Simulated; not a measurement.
**C3H6Si: single-point calculation**

System: C3H6Si, SMILES C1=C[SiH2]C1.
Method: RKS PBE0-D4/def2-TZVPP.

The geometry comes from this level: PBE0-D4/def2-TZVP.

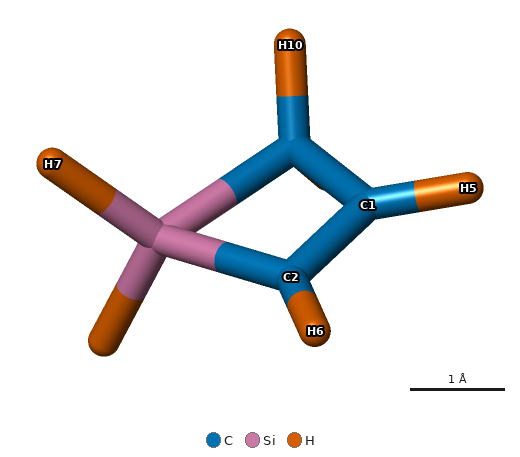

**Figure 1.** The structure (stick view, seen at a tilt; atoms are numbered from 1 in the order of the input). Bond lengths as drawn: C–C 1.34 to 1.52 Å, C–H 1.08 to 1.09 Å, C–Si 1.85 to 1.90 Å and H–Si 1.49 Å.

**Input file**
```yaml
crystal:
  periodic: [false, false, false]
  atoms:
    - {symbol: C, position_ang: [-0.743663, 0.795598, -0.267872]}
    - {symbol: C, position_ang: [-1.111588, -0.482352, -0.457775]}
    - {symbol: Si, position_ang: [0.532222, -1.060628, 0.169455]}
    - {symbol: C, position_ang: [0.666549, 0.827932, 0.289236]}
    - {symbol: H, position_ang: [-1.340751, 1.686072, -0.471834]}
    - {symbol: H, position_ang: [-2.059360, -0.834432, -0.843728]}
    - {symbol: H, position_ang: [1.443844, -1.747340, -0.788619]}
    - {symbol: H, position_ang: [0.563018, -1.826609, 1.447301]}
    - {symbol: H, position_ang: [0.741557, 1.266060, 1.287461]}
    - {symbol: H, position_ang: [1.391270, 1.324400, -0.360626]}
basis:
  gaussian: {orbitals: def2-TZVPP}
hamiltonian: {xc: pbe0, dispersion: d4}
output: {orbitals: {seedname: orbitals}}
```

Run on 2 threads of Arm Neoverse V2, 23 GiB of memory available, shared host.

Launched with:
```bash
dft run in.yaml --threads 2 --pin off --events-out ev --progress --plain --max-ram 4352MiB
```

**What the program printed**
```
Functional definition: PBE0
  name "PBE0"
  cite "Adamo & Barone, J. Chem. Phys. 110, 6158 (1999) doi:10.1063/1.478522"
  cite "Perdew, Burke & Ernzerhof, Phys. Rev. Lett. 77, 3865 (1996) doi:10.1103/PhysRevLett.77.3865"
  parent pbe
  parameter a = 0.25
  parameter kappa = 0.804
  parameter beta = 0.06672455060314922
  exchange = (1 - a)*pbe_x(kappa = kappa, mu = beta*pi^2/3) + a*exact_x
  correlation = pbe_c(beta = beta)
1185 factors; their error is unknown
mean field evaluation 1: about -11070.8353 eV, gradient 5.9e1 eV
mean field evaluation 2: about -11063.4293 eV, gradient 7.7e1 eV
mean field evaluation 4: about -11079.2511 eV, gradient 5.4e0 eV
mean field evaluation 8: about -11079.3208 eV, gradient 5.6e-2 eV
mean field evaluation 16: about -11079.3334 eV, gradient 7.8e-5 eV
mean field -11079.33335803 eV, -407.1579910658 hartree, gradient 7.8e-5 eV, S^2 0.000000; 0 other end points of the search recorded, 0 dependent functions left out
reference -11079.33338945 eV, -407.1579922205 hartree; 19, 19 occupied and 200, 200 virtual orbitals, 1185 factors
Total energy: -11079.49945286 eV, -407.1640949380 hartree
```

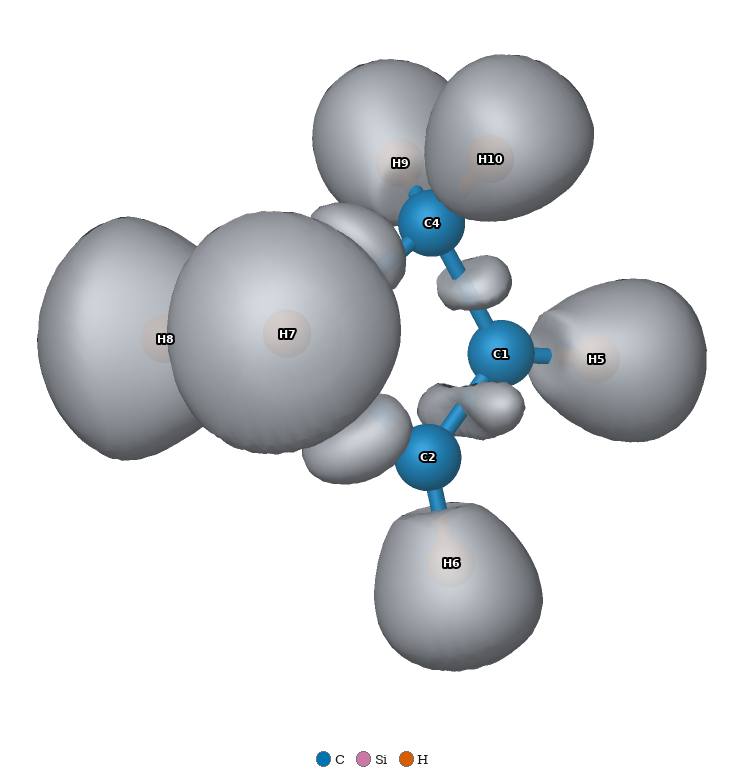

**Figure 2.** Isosurface of the ELF at 0.85 (grey), seen at a tilt. Only the valence region is drawn (cores and ρ < 0.01 e/Å³ removed). Values along some short contacts: C–C (1.34 Å): the ELF peaks at about 0.95 between the atoms (a double or triple bond).

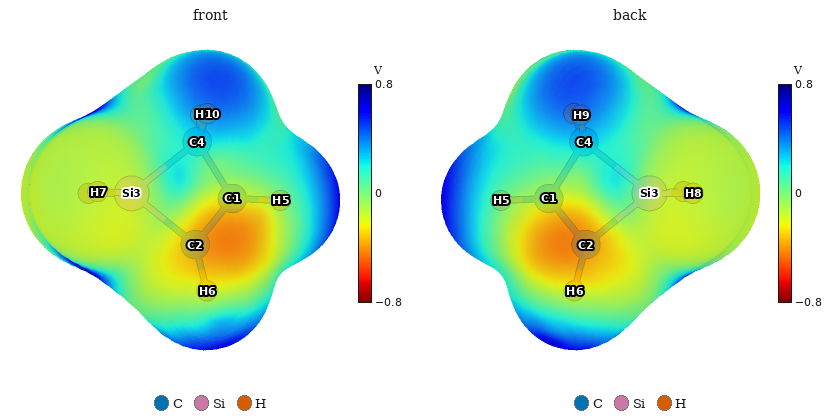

**Figure 3.** The molecular electrostatic potential painted on the density surface at 0.001 e/bohr³, seen face on and from behind; the colour scale runs from red (negative) to blue (positive).

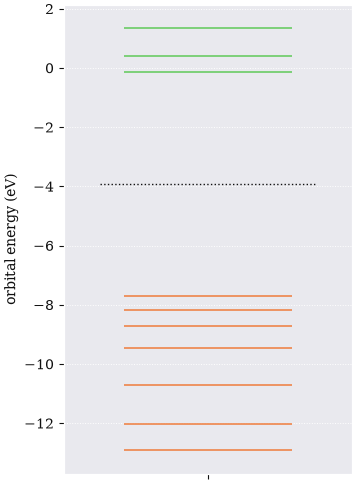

**Figure 4.** Orbital energies near the frontier; the dotted line parts filled from empty levels, and levels within 0.02 eV of each other stand side by side. Highest filled −7.69 eV, lowest empty −0.15 eV, 7.54 eV apart.

**Summary**

| quantity | value |
| --- | --- |
| outcome | converged |
| total energy | −11079.4995 eV |
| mean-field energy | −11079.3334 eV |
| dispersion energy | −0.1661 eV |
| SCF solution under orbital rotations | stable |
| HOMO | −7.69 eV |
| LUMO | −0.15 eV |
| wall time | 3.2 s (CPU time 6.1 s) |
| peak memory | 0.42 GiB |
